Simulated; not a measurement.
Run report: Th₂Ru₆B₄C, single-point calculation

Th₂Ru₆B₄C (defect cell, 13 atoms in the cell), computed with DFT PBE, scalar-relativistic, plane waves, PAW, no spin polarisation.

The structure derives from an entry of the Crystallography Open Database. Figures and captions count atoms from 1; the log counts them from 0 in places.

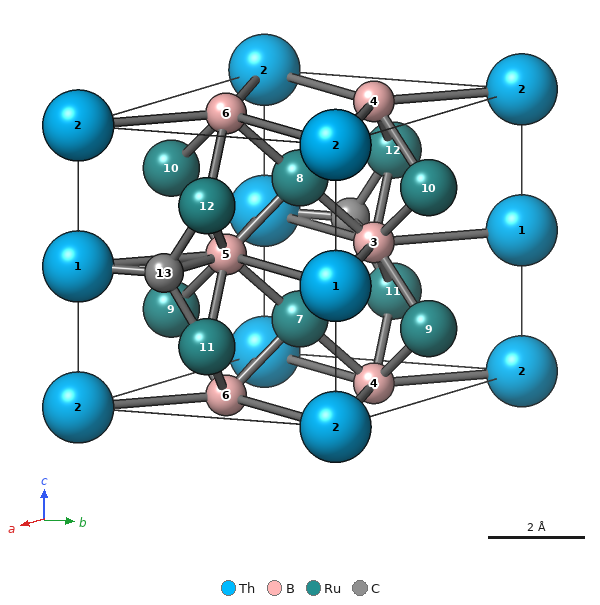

*The structure (ball-and-stick view of the cell of the calculation, seen at an oblique angle; atoms are numbered from 1 in the order of the input).*

**Summary**

| quantity | value |
| --- | --- |
| outcome | converged |
| electrons treated | 136 |
| free energy | −62613.9332 eV |
| Fermi energy | 19.988 eV |
| gap on the k-point mesh | none (metallic) |
| pressure | 20.28 GPa |
| largest force (length of the vector) | 14.159 eV/Å |
| hardware | 4 threads of Intel Xeon @ 2.50GHz (Skylake/Cascade Lake), 64 GiB of memory available, shared host |
| wall time | 20 s (CPU time 76 s) |
| peak memory | 0.96 GiB |

Spin–orbit coupling is left out, which matters for Th.

**The input**
```yaml
crystal:
  lattice:
    - [2.771348497, 4.8001164023, 0.0]
    - [2.771348497, -4.8001164023, 0.0]
    - [0.0, 0.0, -6.15173667]
  atoms:
    - { symbol: Th, position: [0.0, 0.0, 0.5] }
    - { symbol: Th, position: [0.0, 0.0, 0.0] }
    - { symbol: B, position: [0.3333333333, 0.6666666667, 0.5] }
    - { symbol: B, position: [0.3333333333, 0.6666666667, 0.0] }
    - { symbol: B, position: [0.6666666667, 0.3333333333, 0.5] }
    - { symbol: B, position: [0.6666666667, 0.3333333333, 0.0] }
    - { symbol: Ru, position: [0.5, 0.5, 0.25] }
    - { symbol: Ru, position: [0.5, 0.5, 0.75] }
    - { symbol: Ru, position: [0.5, 0.0, 0.25] }
    - { symbol: Ru, position: [0.5, 0.0, 0.75] }
    - { symbol: Ru, position: [0.0, 0.5, 0.25] }
    - { symbol: Ru, position: [0.0, 0.5, 0.75] }
    - { symbol: C, position: [0.0, 0.3333333333, 0.5] }
basis:
  ecutwfc: 420
kpoints:
  mp_grid: { grid: [6, 6, 6] }
hamiltonian:
  xc: pbe
scf:
  occupations: { method: gaussian, width: 0.15 }
output:
  forces: true
  stress: true
  eigenvalues: true
  write_density: true
  write_potential: true
  elf: true
  volumetric_format: npy
```

Run as:
```bash
dft run input.yaml --threads 4 --pin off --max-ram 10240MiB --backend cpu --events-out ev --progress --plain --runs-dir out
```

**What the program printed**
```
Engine: dft, x86_64-unknown-linux-gnu
Pseudopotentials: kind: paw
Pseudopotential: Th, paw, valence charge 12, recommended cutoff 420 eV (normal), Th.paw
Pseudopotential: B, paw, valence charge 3, recommended cutoff 420 eV (normal), B.paw
Pseudopotential: Ru, paw, valence charge 16, recommended cutoff 420 eV (normal), Ru.paw
Pseudopotential: C, paw, valence charge 4, recommended cutoff 420 eV (normal), C.paw
Functional definition: PBE
  parameter kappa = 0.804
  parameter beta = 0.06672455060314922
  exchange = pbe_x(kappa = kappa, mu = beta*pi^2/3)
  correlation = pbe_c(beta = beta)
Crystal: 13 atoms, lattice volume = 163.671 Å³
Basis set: ecut = 420 eV, 3213 PW (Γ), exchange–correlation on 80×80×90 points (8 copies of the dense FFT grid, shifted against one another)
Bands: 82, of which v1, the nominal top of the filled ones, is band 68 counted from 1 (67 counted from 0)
Symmetry: 4 space group operations
Space group: Amm2 (ITA 38), of the structure as read, at distance tolerance 5.5e-5 Å
k-points: 52 of 216 (time reversal used)
Non-local potential: Th, projectors of the file, l = 0: 3, l = 1: 2, l = 2: 2, l = 3: 3
Non-local potential: B, projectors of the file, l = 0: 2, l = 1: 2, l = 2: 1
Non-local potential: Ru, projectors of the file, l = 0: 3, l = 1: 2, l = 2: 2, l = 3: 1
Non-local potential: C, projectors of the file, l = 0: 2, l = 1: 2, l = 2: 1
PAW form: soft (Blöchl's): semilocal exchange-correlation on the pseudo side does not see the compensation charge
PAW one-centre angular grid: Th, 590 points (default); XC on 64 Gauss nodes
PAW one-centre angular grid: B, 110 points (default); XC on 64 Gauss nodes
PAW one-centre angular grid: Ru, 590 points (default); XC on 64 Gauss nodes
PAW one-centre angular grid: C, 110 points (default); XC on 64 Gauss nodes
Initial density: superposition of atomic densities (neutral atoms: chi_scale 0, normalization atom), corrected by the library's trained network
Initial wavefunctions: pseudopotential atomic-orbital guess
Functional: x = pbe(κ = 0.804, μ = 0.2195149727645171), c = pbe(β = 0.06672455060314922)
SCF iter   1: F=—  HF=-62613.992262 eV  |F-HF|=—  |Δ(HF+E_count)|=         —  Δρ=1.37e-2  dr2=3.41e-1  ethr=1.77e-3  ⟨swp⟩=4.6  Hψ=14971  notcnv=0
preconditioner: auto → Kerker (q_TF=auto, 2.645 Å⁻¹)  [metal: Δε(μ)=0.023 eV  Ē_g=7.671 eV  σ=0.150 eV  W_gap=0.08  n_scr=58 (ndim 8)  ℏωp=26.6 eV  f_vac=0.000  D(μ)=5.68/eV (n_scr^D=52)]
SCF iter   2: F=—  HF=-62613.953013 eV  |F-HF|=—  |Δ(HF+E_count)|=   3.92e-2  Δρ=7.48e-3  dr2=1.19e-1  ethr=2.50e-4  ⟨swp⟩=1.0  Hψ=4942  notcnv=0  defer=1
SCF iter   3: F=—  HF=-62613.933608 eV  |F-HF|=—  |Δ(HF+E_count)|=   1.94e-2  Δρ=1.05e-3  dr2=2.27e-3  ethr=8.77e-5  ⟨swp⟩=2.0  Hψ=5915  notcnv=0  defer=1
SCF iter   4: F=—  HF=-62613.933107 eV  |F-HF|=—  |Δ(HF+E_count)|=   5.02e-4  Δρ=2.85e-4  dr2=2.12e-4  ethr=1.67e-6  ⟨swp⟩=2.0  Hψ=7287  notcnv=0  defer=1
SCF iter   5: F=—  HF=-62613.933085 eV  |F-HF|=—  |Δ(HF+E_count)|=   2.11e-5  Δρ=9.63e-5  dr2=1.50e-5  ethr=1.56e-7  ⟨swp⟩=2.0  Hψ=6145  notcnv=0  defer=1
SCF iter   6: F=—  HF=-62613.933161 eV  |F-HF|=—  |Δ(HF+E_count)|=   7.59e-5  Δρ=2.05e-5  dr2=4.40e-7  ethr=1.10e-8  ⟨swp⟩=2.0  Hψ=6019  notcnv=0  defer=285
SCF iter   7: F=-62613.933161 eV  HF=-62613.933161 eV  |F-HF|=2.33e-8  |Δ(HF+E_count)|=   3.83e-8  Δρ=5.67e-6  dr2=5.18e-8  ethr=7.35e-11  ⟨swp⟩=16.8  Hψ=34335  notcnv=0
SCF 1 converged in 7 iterations: F = -62613.933161 eV  dr2 = 5.18e-8
  greatest PAW one-centre occupation: 0.998 electrons in one spin orbital (limit 2), on the Ru atom at site 11 (counted from 0), in its partial waves of l = 0
SCF converged after 7 iterations
Free energy (F): -62613.933161 eV
Harris-Foulkes:  -62613.933161 eV  (|F-HF|=2.33e-8)
Internal energy: -62613.865081 eV  (E = F + TS)
E sigma→0 (E₀):  -62613.899121 eV
Entropy (-TS):   -0.068080 eV (-5.237 meV/atom)
Fermi energy:    19.988399 eV
--- Per-component energies (eV) ---
  E_band       = -318.711341
  E_kinetic    = 3859.835049
  E_local      = -10451.113778  (includes V_loc(G=0)·N_el)
  E_nonlocal   = 2464.537058
  E_hartree    = 3638.077541
  E_xc         = -2110.018086
  E_vxc        = -2019.794778  (∫ρ·V_xc dr)
  E_paw        = -45282.542913  (= ΣΔE_a)
  E_vpaw       = -1448.314528  (= ΣTr[D̂ρ^β])
  E_aug_tail   = -0.001106  (compensation charges beyond the density's cutoff)
  E_ewald      = -14732.638846
  E_smearing   = -0.068080  (= −TS)
  E_closure    = 0.000000  (closes the sum)
  Σ components = -62613.933161   (vs F -62613.933161, Δ=0.00e0)
--- Forces (eV/Å), atoms counted from 1 ---
  atom   1  Th    -7.07963131    12.26228113     0.00000000
  atom   2  Th     0.34291926    -0.59395359     0.00000000
  atom   3  B      0.89345169     0.52007749    -0.00000000
  atom   4  B      0.43654848     0.35033338    -0.00000000
  atom   5  B     -0.89712617    -0.51371312     0.00000000
  atom   6  B     -0.52167185    -0.20289538     0.00000000
  atom   7  Ru     0.27264695     0.11995259     0.35030876
  atom   8  Ru     0.27264695     0.11995259    -0.35030876
  atom   9  Ru    -0.24020546    -0.17614289     0.35030876
  atom  10  Ru    -0.24020546    -0.17614289    -0.35030876
  atom  11  Ru     1.06003277    -1.83603061     4.08477676
  atom  12  Ru     1.06003277    -1.83603061    -4.08477676
  atom  13  C      4.64060719    -8.03776743    -0.00000000
  max |Σ_I F_I| component: 7.93e-5 eV/Å
--- Stress (GPa, compression-positive) ---
       13.014778     -14.479006      -0.000000
      -14.479006      29.733694       0.000000
       -0.000000       0.000000      18.089724
  P = ⅓ Tr σ = 20.2794 GPa (202.794 kbar)
--- Band table (eV; the first three rows and the last of 52) ---
  k-point 0: bands = ["-52.9194", "-52.9068", "-52.3781", "-52.3671", "-52.3382", "-52.3275", "-23.4886", "-23.3212", "-23.1739", "-23.1505", "-22.7588", "-22.7104", "-22.6416", "-22.6226", "-22.5766", "-22.5205", "-22.4202", "-22.4032", "-22.3810", "-22.3685", "-22.1878", "-22.1710", "-22.0325", "-22.0195", "-18.8164", "-18.0624", "1.2028", "1.2129", "3.0687", "3.1090", "3.7152", "5.1197", "7.1283", "10.0715", "10.7062", "12.6115", "12.7044", "13.3493", "13.7480", "13.8321", "14.5931", "14.7356", "14.8460", "15.0984", "15.2093", "16.0105", "16.0114", "16.3379", "16.3942", "16.4435", "17.1807", "17.5148", "17.8375", "18.0243", "18.1283", "18.1955", "18.2734", "18.4852", "18.7689", "18.8082", "18.9094", "18.9785", "19.2255", "19.3048", "19.3345", "19.5121", "19.5957", "19.5973", "19.9623", "20.1244", "20.8723", "21.0415", "21.0742", "21.3780", "21.5707", "21.6746", "21.9455", "22.0490", "22.3464", "22.9454", "23.2116", "23.2163"]
  k-point 1: bands = ["-52.9186", "-52.9076", "-52.3774", "-52.3679", "-52.3375", "-52.3282", "-23.4780", "-23.3313", "-23.1723", "-23.1520", "-22.7559", "-22.7140", "-22.6403", "-22.6239", "-22.5660", "-22.5104", "-22.4298", "-22.4021", "-22.3836", "-22.3788", "-22.1867", "-22.1722", "-22.0316", "-22.0203", "-18.8034", "-18.0784", "1.2154", "1.4033", "3.0903", "3.1046", "3.6901", "4.7639", "7.1768", "10.1280", "10.7138", "12.2425", "12.6060", "13.6121", "13.6677", "13.8440", "14.6549", "14.9607", "14.9979", "15.2720", "15.3585", "15.7649", "16.0976", "16.1695", "16.4256", "16.6926", "17.1906", "17.2953", "17.6235", "17.6917", "18.0250", "18.1108", "18.3084", "18.4214", "18.7437", "18.9312", "18.9323", "19.0573", "19.1244", "19.2872", "19.3054", "19.4201", "19.8030", "20.0498", "20.0812", "20.3257", "20.9740", "21.1338", "21.1652", "21.3469", "21.5791", "21.6541", "21.9157", "22.0457", "22.3899", "22.8960", "23.0995", "23.1953"]
  k-point 2: bands = ["-52.9164", "-52.9098", "-52.3754", "-52.3699", "-52.3355", "-52.3302", "-23.4502", "-23.3580", "-23.1682", "-23.1562", "-22.7479", "-22.7237", "-22.6369", "-22.6273", "-22.5369", "-22.4827", "-22.4577", "-22.4068", "-22.3988", "-22.3887", "-22.1837", "-22.1753", "-22.0292", "-22.0227", "-18.7754", "-18.1123", "1.2238", "1.9668", "3.0958", "3.1401", "3.6335", "3.9130", "7.2786", "10.2591", "10.6858", "11.8946", "12.3119", "13.4609", "13.7202", "14.4165", "14.7886", "15.0522", "15.1494", "15.3735", "15.5315", "15.8012", "16.1160", "16.4437", "16.6440", "16.7466", "16.8226", "17.0878", "17.2416", "17.2524", "17.5781", "17.9555", "18.4531", "18.4631", "18.8485", "18.9511", "18.9788", "19.0309", "19.2199", "19.2504", "19.5034", "19.6988", "19.7538", "20.0393", "20.5165", "20.5882", "20.8787", "21.1907", "21.4848", "21.5990", "21.6179", "21.7877", "22.1300", "22.1863", "22.4690", "22.7442", "22.8195", "23.1939"]
  k-point 51: bands = ["-52.9126", "-52.9106", "-52.3743", "-52.3743", "-52.3329", "-52.3328", "-23.4205", "-23.3757", "-23.0158", "-23.0119", "-22.7629", "-22.7628", "-22.6781", "-22.6754", "-22.4997", "-22.4989", "-22.4539", "-22.4538", "-22.4454", "-22.4446", "-22.2103", "-22.2096", "-22.0311", "-22.0311", "-18.7541", "-18.1244", "1.2120", "2.6477", "3.0697", "3.0916", "3.1751", "3.5003", "7.4428", "10.3961", "11.8020", "11.8381", "13.2633", "13.4356", "13.5202", "14.6839", "15.0053", "15.2092", "15.3092", "15.6257", "15.8938", "15.9072", "15.9966", "16.2502", "16.2701", "16.3434", "16.6675", "16.7260", "16.8697", "17.3041", "17.5429", "17.5447", "17.6760", "17.7761", "17.9309", "17.9469", "17.9558", "18.0783", "19.0274", "19.0954", "19.2591", "19.4574", "19.9237", "20.6151", "20.6769", "20.7364", "21.1946", "21.9772", "22.0005", "22.1346", "22.2201", "22.2736", "22.4949", "22.6811", "22.7218", "22.8149", "22.9021", "22.9655"]
```

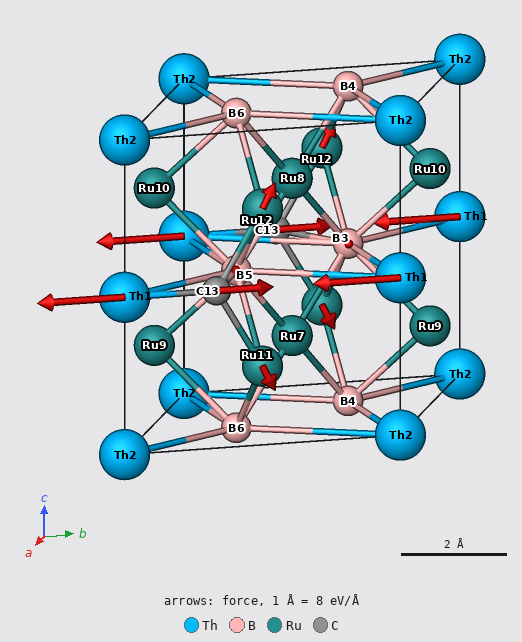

*Forces on the atoms as red arrows (ball-and-stick view of the cell of the calculation, seen slightly off an axis; atoms are numbered from 1 in the order of the input); the smallest are left out.*

The largest act on Th1 (14.16 eV/Å); C13 (9.28 eV/Å); Ru11, Ru12 (4.60 eV/Å). The geometry is not a stationary point of this energy.

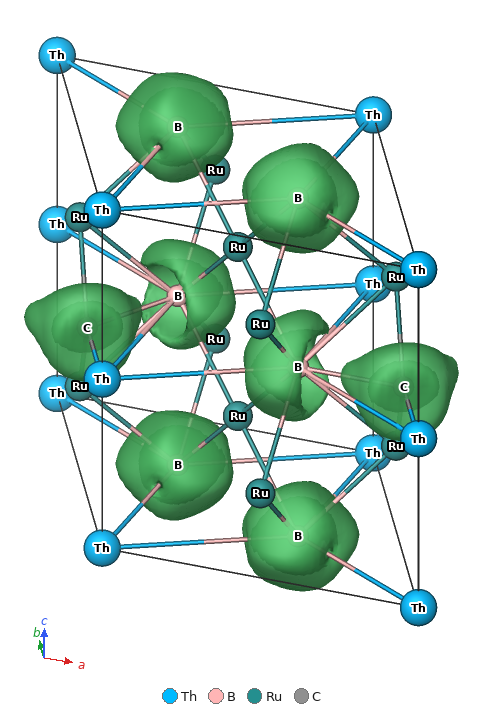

*Isosurface of the ELF at 0.6 (green), seen at an oblique angle. Core shells and regions of very low density are left out. Sticks mark near contacts. The outline is the calculation cell.*

Values along the shortest contacts: Ru–C (1.79 Å): the ELF peaks at about 0.75 in the valence shell of C, 0.6 Å from its nucleus, and drops to about 0.40 between the two atoms. B–C (1.85 Å): the ELF peaks at about 0.70 between the atoms. Core electrons are frozen (PAW), so the fields are smoothed inside the atomic spheres.

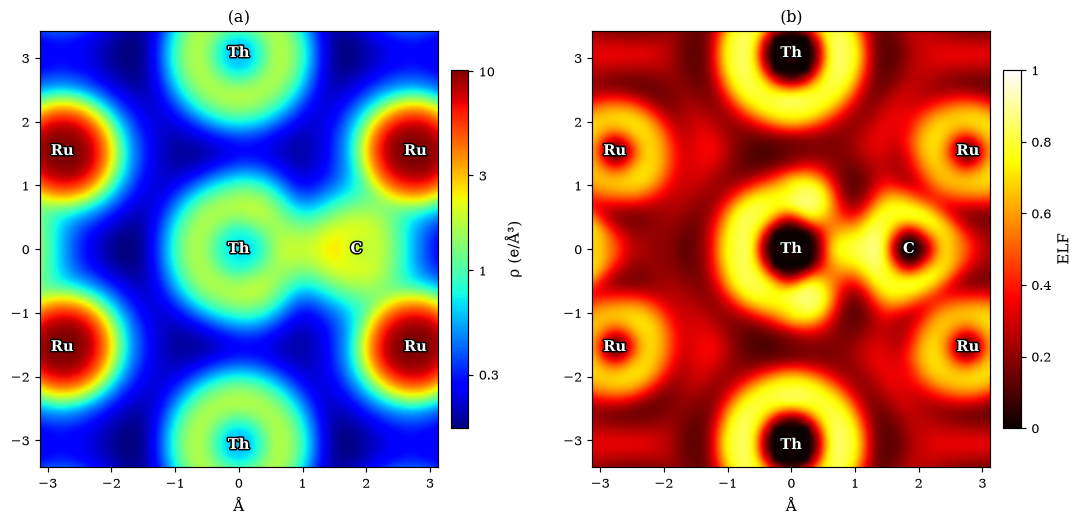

*(a) valence electron density; (b) ELF on the (100) plane of the calculation cell.*

Atoms in the plane: Th, Ru and C. Ru–C (1.79 Å): the density is about 1.6 e/Å³ at the midpoint, with its minimum of 1.4 e/Å³ about 1.0 Å from Ru; the ELF peaks at about 0.75 in the valence shell of C, 0.6 Å from its nucleus, and drops to about 0.40 between the two atoms. Th–C (1.85 Å): the density is about 1.8 e/Å³ at the midpoint; the ELF is about 0.80 at the midpoint. Away from the nuclei the density in this plane falls to 0.16 e/Å³ at its lowest. The strong features right at Th and Ru lie inside the PAW spheres (semicore, d or f shells) and say nothing about bonding.
